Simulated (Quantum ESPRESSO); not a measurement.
**Grüneisen parameters and expansion of ScF3 (Pm-3m)**

Aim: how the vibrations of ScF3 shift with volume, and the expansion that follows.

Measurements to reproduce:
- volume expansion coefficient -24 1e-6/K near room temperature (given in “Descriptors for thermal expansion in solids”, 2017, arXiv:1701.03966)

Calculated with Quantum ESPRESSO 7.5; DFT LDA, scalar-relativistic, plane waves, GBRV ultrasoft pseudopotentials.

### 1. The structure

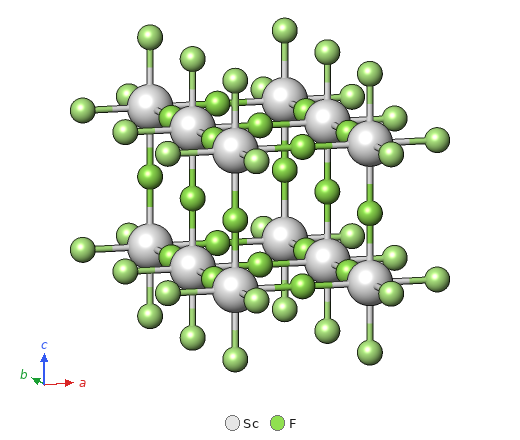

The cell as given, slightly off an axis (scandium white, fluorine green). 1×2×1 cells are drawn. Some periodic images of atoms are drawn too.

### 2. A first coarse run

A cheap single point shows whether the cell is a metal or an insulator and how far it is from rest; that sets the k-mesh and the occupations of what follows.

File probe.in:

```
&control
   calculation = 'scf'
   prefix = 'x'
   outdir = './tmp'
   pseudo_dir = './pseudo'
   tprnfor = .true.
   tstress = .true.
   verbosity = 'high'
/
&system
   ibrav = 0
   nat = 4
   ntyp = 2
   ecutwfc = 45.0
   ecutrho = 270.0
   occupations = 'smearing'
   smearing = 'gaussian'
   degauss = 0.01
/
&electrons
   conv_thr = 1.0d-07
   mixing_beta = 0.7
   electron_maxstep = 100
/
ATOMIC_SPECIES
 Sc     44.9559  Sc.upf
 F      18.9984  F.upf
CELL_PARAMETERS angstrom
     4.012450000    0.000000000    0.000000000
     0.000000000    4.012450000    0.000000000
     0.000000000    0.000000000    4.012450000
ATOMIC_POSITIONS crystal
 Sc     0.000000000   0.000000000   0.000000000
 F      0.500000000   0.000000000   0.000000000
 F      0.000000000   0.500000000   0.000000000
 F      0.000000000   0.000000000   0.500000000
K_POINTS automatic
 4 4 4 0 0 0
```

Command:

```bash
$ OMP_NUM_THREADS=1 mpirun -n 8 pw.x -nk 8 -in probe.in > probe.out
```

What it wrote:

```text
Program PWSCF v.7.5

     This program is part of the open-source Quantum ESPRESSO suite
     for quantum simulation of materials; please cite
         "P. Giannozzi et al., J. Phys.:Condens. Matter 21 395502 (2009);
         "P. Giannozzi et al., J. Phys.:Condens. Matter 29 465901 (2017);
         "P. Giannozzi et al., J. Chem. Phys. 152 154105 (2020);
     in publications or presentations arising from this work. More details at

     Message from routine setup:
     using ibrav=0 with symmetry is DISCOURAGED, use correct ibrav instead

     G-vector sticks info
     --------------------
     sticks:   dense  smooth     PW     G-vecs:    dense   smooth      PW
     Sum        1229     829    249                32675    17845    2969

     Using Slab Decomposition

     bravais-lattice index     =            0
     lattice parameter (alat)  =       7.5824  a.u.
     unit-cell volume          =     435.9388 (a.u.)^3
     number of atoms/cell      =            4
     number of atomic types    =            2
     number of electrons       =        32.00
     number of Kohn-Sham states=           20
     kinetic-energy cutoff     =      45.0000  Ry
     charge density cutoff     =     270.0000  Ry
     scf convergence threshold =      1.0E-07
     mixing beta               =       0.7000
     number of iterations used =            8  plain     mixing
     Exchange-correlation=  SLA  PZ   NOGX NOGC
                           (   1   1   0   0   0   0   0)

     celldm(1)=   7.582432  celldm(2)=   0.000000  celldm(3)=   0.000000
     celldm(4)=   0.000000  celldm(5)=   0.000000  celldm(6)=   0.000000

     crystal axes: (cart. coord. in units of alat)
               a(1) = (   1.000000   0.000000   0.000000 )
               a(2) = (   0.000000   1.000000   0.000000 )
               a(3) = (   0.000000   0.000000   1.000000 )

     reciprocal axes: (cart. coord. in units 2 pi/alat)
               b(1) = (  1.000000  0.000000  0.000000 )
               b(2) = (  0.000000  1.000000  0.000000 )
               b(3) = (  0.000000  0.000000  1.000000 )

     PseudoPot. # 1 for Sc read from file:
     ./pseudo/Sc.upf
     Pseudo is Ultrasoft + core correction, Zval = 11.0
     Using radial grid of  849 points,  6 beta functions with:
                l(1) =   0
                l(2) =   0
                l(3) =   1
                l(4) =   1
                l(5) =   2
                l(6) =   2
     Q(r) pseudized with  6 coefficients,  rinner =    1.200   1.200   1.200
                                                       1.200   1.200

     PseudoPot. # 2 for F  read from file:
     ./pseudo/F.upf
     Pseudo is Ultrasoft, Zval =  7.0
     Using radial grid of  799 points,  4 beta functions with:
                l(1) =   0
                l(2) =   0
                l(3) =   1
                l(4) =   1
     Q(r) pseudized with  8 coefficients,  rinner =    0.950   0.950   0.950

     atomic species   valence    mass     pseudopotential
     Sc               11.00    44.95590     Sc( 1.00)
     F                 7.00    18.99840     F ( 1.00)

     48 Sym. Ops., with inversion, found

                                    s                        frac. trans.

      isym =  1     identity

 cryst.   s( 1) = (     1          0          0      )
                  (     0          1          0      )
                  (     0          0          1      )

 cart.    s( 1) = (  1.0000000  0.0000000  0.0000000 )
                  (  0.0000000  1.0000000  0.0000000 )
                  (  0.0000000  0.0000000  1.0000000 )

      isym =  2     180 deg rotation - cart. axis [0,0,1]

 cryst.   s( 2) = (    -1          0          0      )
                  (     0         -1          0      )
                  (     0          0          1      )

 cart.    s( 2) = ( -1.0000000  0.0000000  0.0000000 )
                  (  0.0000000 -1.0000000  0.0000000 )
                  (  0.0000000  0.0000000  1.0000000 )

      isym =  3     180 deg rotation - cart. axis [0,1,0]

 cryst.   s( 3) = (    -1          0          0      )
                  (     0          1          0      )
                  (     0          0         -1      )

 cart.    s( 3) = ( -1.0000000  0.0000000  0.0000000 )
                  (  0.0000000  1.0000000  0.0000000 )
                  (  0.0000000  0.0000000 -1.0000000 )

      isym =  4     180 deg rotation - cart. axis [1,0,0]

 cryst.   s( 4) = (     1          0          0      )
                  (     0         -1          0      )
                  (     0          0         -1      )

 cart.    s( 4) = (  1.0000000  0.0000000  0.0000000 )
                  (  0.0000000 -1.0000000  0.0000000 )
                  (  0.0000000  0.0000000 -1.0000000 )

      isym =  5     180 deg rotation - cart. axis [1,1,0]

 cryst.   s( 5) = (     0          1          0      )
[...]
cart.    s( 5) = (  0.0000000  1.0000000  0.0000000 )
[...]
isym =  6     180 deg rotation - cart. axis [1,-1,0]

 cryst.   s( 6) = (     0         -1          0      )
[...]
cart.    s( 6) = (  0.0000000 -1.0000000  0.0000000 )
[...]
isym =  7      90 deg rotation - cart. axis [0,0,-1]

 cryst.   s( 7) = (     0         -1          0      )
[...]
cart.    s( 7) = (  0.0000000  1.0000000  0.0000000 )
[...]
isym =  8      90 deg rotation - cart. axis [0,0,1]

 cryst.   s( 8) = (     0          1          0      )
[...]
cart.    s( 8) = (  0.0000000 -1.0000000  0.0000000 )
[...]
isym =  9     180 deg rotation - cart. axis [1,0,1]

 cryst.   s( 9) = (     0          0          1      )
[...]
cart.    s( 9) = (  0.0000000  0.0000000  1.0000000 )
[...]
isym = 10     180 deg rotation - cart. axis [-1,0,1]

 cryst.   s(10) = (     0          0         -1      )
[...]
cart.    s(10) = (  0.0000000  0.0000000 -1.0000000 )
[...]
isym = 11      90 deg rotation - cart. axis [0,1,0]

 cryst.   s(11) = (     0          0         -1      )
[...]
cart.    s(11) = (  0.0000000  0.0000000  1.0000000 )
[...]
isym = 12      90 deg rotation - cart. axis [0,-1,0]

 cryst.   s(12) = (     0          0          1      )
[...]
cart.    s(12) = (  0.0000000  0.0000000 -1.0000000 )
[...]
isym = 13     180 deg rotation - cart. axis [0,1,1]

[...]
occupation numbers
     1.0000   1.0000   1.0000   1.0000   1.0000   1.0000   1.0000   1.0000
     1.0000   1.0000   1.0000   1.0000   1.0000   1.0000   1.0000   1.0000
     0.0000   0.0000   0.0000   0.0000

          k = 0.0000 0.2500 0.2500 (  2213 PWs)   bands (ev):

   -46.0087 -25.2105 -25.2075 -24.9760 -20.1408 -19.6953 -19.6213  -3.0054
    -2.9568  -2.2621  -2.2488  -1.5269  -1.4958  -1.4595  -1.4114  -1.0016
     6.0343   6.0595   6.4137   7.6924

     occupation numbers
     1.0000   1.0000   1.0000   1.0000   1.0000   1.0000   1.0000   1.0000
     1.0000   1.0000   1.0000   1.0000   1.0000   1.0000   1.0000   1.0000
     0.0000   0.0000   0.0000   0.0000

          k = 0.0000 0.2500-0.5000 (  2210 PWs)   bands (ev):

[...]
6.0661   6.5059   6.8202   7.8208

     occupation numbers
[...]
0.0000   0.0000   0.0000   0.0000

          k = 0.0000-0.5000-0.5000 (  2216 PWs)   bands (ev):

[...]
6.5248   6.5248   7.1727   8.0133

     occupation numbers
[...]
0.0000   0.0000   0.0000   0.0000

          k = 0.2500 0.2500 0.2500 (  2223 PWs)   bands (ev):

[...]
6.3996   6.4477   6.4477   8.7372

     occupation numbers
[...]
0.0000   0.0000   0.0000   0.0000

          k = 0.2500 0.2500-0.5000 (  2232 PWs)   bands (ev):

[...]
6.4500   6.8223   6.8549   8.7479

     occupation numbers
[...]
0.0000   0.0000   0.0000   0.0000

          k = 0.2500-0.5000-0.5000 (  2224 PWs)   bands (ev):

   -46.0010 -25.4061 -25.4061 -25.2011 -19.6603 -19.2216 -19.2216  -3.7569
    -3.6759  -2.9709  -2.8780  -2.5748  -2.5748  -0.9119  -0.9119  -0.6426
     6.8579   6.8579   7.1952   9.1244

     occupation numbers
     1.0000   1.0000   1.0000   1.0000   1.0000   1.0000   1.0000   1.0000
     1.0000   1.0000   1.0000   1.0000   1.0000   1.0000   1.0000   1.0000
     0.0000   0.0000   0.0000   0.0000

          k =-0.5000-0.5000-0.5000 (  2272 PWs)   bands (ev):

   -45.9984 -25.4032 -25.4032 -25.4032 -19.2190 -19.2190 -19.2190  -3.7866
    -3.6722  -3.6722  -2.9431  -2.9431  -2.9431  -0.6401  -0.6401  -0.6401
     7.2200   7.2200   7.2200  10.1538

     occupation numbers
     1.0000   1.0000   1.0000   1.0000   1.0000   1.0000   1.0000   1.0000
     1.0000   1.0000   1.0000   1.0000   1.0000   1.0000   1.0000   1.0000
     0.0000   0.0000   0.0000   0.0000

     the Fermi energy is     4.1533 ev

!    total energy              =    -240.66823196 Ry
     estimated scf accuracy    <       0.00000005 Ry
     smearing contrib. (-TS)   =      -0.00000000 Ry
     internal energy E=F+TS    =    -240.66823196 Ry

     The total energy is F=E-TS. E is the sum of the following terms:
     one-electron contribution =    -165.45097873 Ry
     hartree contribution      =      94.15736619 Ry
     xc contribution           =     -40.65894711 Ry
     ewald contribution        =    -128.71567231 Ry

     convergence has been achieved in   7 iterations

     Forces acting on atoms (cartesian axes, Ry/au):

     atom    1 type  1   force =     0.00000000    0.00000000    0.00000000
     atom    2 type  2   force =     0.00000000    0.00000000    0.00000000
     atom    3 type  2   force =     0.00000000    0.00000000    0.00000000
     atom    4 type  2   force =     0.00000000    0.00000000    0.00000000
     The non-local contrib.  to forces
     atom    1 type  1   force =     0.00000000    0.00000000    0.00000000
     atom    2 type  2   force =     0.00000000    0.00000000    0.00000000
     atom    3 type  2   force =     0.00000000    0.00000000    0.00000000
     atom    4 type  2   force =     0.00000000    0.00000000    0.00000000
     The ionic contribution  to forces
     atom    1 type  1   force =    -0.00000000   -0.00000000   -0.00000000
     atom    2 type  2   force =     0.00000000   -0.00000000   -0.00000000
     atom    3 type  2   force =    -0.00000000    0.00000000   -0.00000000
     atom    4 type  2   force =    -0.00000000   -0.00000000    0.00000000
     The local contribution  to forces
     atom    1 type  1   force =     0.00000000   -0.00000000    0.00000000
     atom    2 type  2   force =     0.00000000    0.00000000    0.00000000
     atom    3 type  2   force =     0.00000000    0.00000000    0.00000000
     atom    4 type  2   force =     0.00000000    0.00000000    0.00000000
     The core correction contribution to forces
[...]
The Hubbard contrib.    to forces
     atom    1 type  1   force =     0.00000000    0.00000000    0.00000000
     atom    2 type  2   force =     0.00000000    0.00000000    0.00000000
     atom    3 type  2   force =     0.00000000    0.00000000    0.00000000
     atom    4 type  2   force =     0.00000000    0.00000000    0.00000000
     The SCF correction term to forces
     atom    1 type  1   force =    -0.00000000    0.00000000   -0.00000000
     atom    2 type  2   force =    -0.00000000   -0.00000000   -0.00000000
     atom    3 type  2   force =    -0.00000000   -0.00000000   -0.00000000
     atom    4 type  2   force =    -0.00000000   -0.00000000   -0.00000000

     Total force =     0.000000     Total SCF correction =     0.000000

     Computing stress (Cartesian axis) and pressure

          total   stress  (Ry/bohr**3)                   (kbar)     P=      -29.30
  -0.00019915   0.00000000   0.00000000          -29.30        0.00        0.00
   0.00000000  -0.00019915   0.00000000            0.00      -29.30        0.00
   0.00000000   0.00000000  -0.00019915            0.00        0.00      -29.30

     kinetic stress (kbar)  14682.82      0.00      0.00
                                0.00  14682.82      0.00
                                0.00      0.00  14682.82

     local   stress (kbar)  -9579.54     -0.00      0.00
                               -0.00  -9579.54      0.00
                                0.00      0.00  -9579.54

     nonloc. stress (kbar)   3023.26      0.00      0.00
                                0.00   3023.26      0.00
                                0.00      0.00   3023.26

     hartree stress (kbar)  10590.96     -0.00      0.00
                               -0.00  10590.96     -0.00
                                0.00     -0.00  10590.96

     exc-cor stress (kbar)  -3874.19      0.00      0.00
                                0.00  -3874.19      0.00
                                0.00      0.00  -3874.19

     corecor stress (kbar)   -394.47     -0.00      0.00
                               -0.00   -394.47     -0.00
                                0.00     -0.00   -394.47

     ewald   stress (kbar) -14478.13     -0.00      0.00
                               -0.00 -14478.13      0.00
                                0.00      0.00 -14478.13

     hubbard stress (kbar)      0.00      0.00      0.00
                                0.00      0.00      0.00
                                0.00      0.00      0.00

     DFT-D   stress (kbar)      0.00      0.00      0.00
[...]
XDM     stress (kbar)      0.00      0.00      0.00
[...]
dft-nl  stress (kbar)      0.00      0.00      0.00
                                0.00      0.00      0.00
                                0.00      0.00      0.00

     TS-vdW  stress (kbar)      0.00      0.00      0.00
                                0.00      0.00      0.00
                                0.00      0.00      0.00

     MDB     stress (kbar)      0.00      0.00      0.00
                                0.00      0.00      0.00
                                0.00      0.00      0.00

     3D-RISM stress (kbar)      0.00      0.00      0.00
                                0.00      0.00      0.00
                                0.00      0.00      0.00

     Writing all to output data dir ./tmp/x.save/ :
     XML data file, charge density, pseudopotentials, collected wavefunctions

   JOB DONE.
```

The job ended after 2.5 s (8 MPI ranks of Arm Neoverse V1, shared host; 19 s of CPU time).

A gap read on the k-mesh alone can miss the band edges.

Numbers from this step:

```yaml
volume_per_atom: 16.15 Å³
pressure: -2.93 GPa
gap_on_the_k_mesh: 6.207 eV
```

The start is under -2.9 GPa at this level and looks like an insulator or semiconductor on this mesh.

[end of part 1 of 8]

[Logs are printed without paths, hosts, clocks, repeated set-up lines and the standing remarks that a program may print on its own settings, such as how far it seeks lower states.]

[Hosts, paths, dates, database ids (printed as entryN), source tags and the programs' standing remarks are cut or masked in the printed files.]

[A step with changed settings may run another functional than the one named; its input shows which.]

[Of the runs on displaced cells, only some may be shown.]
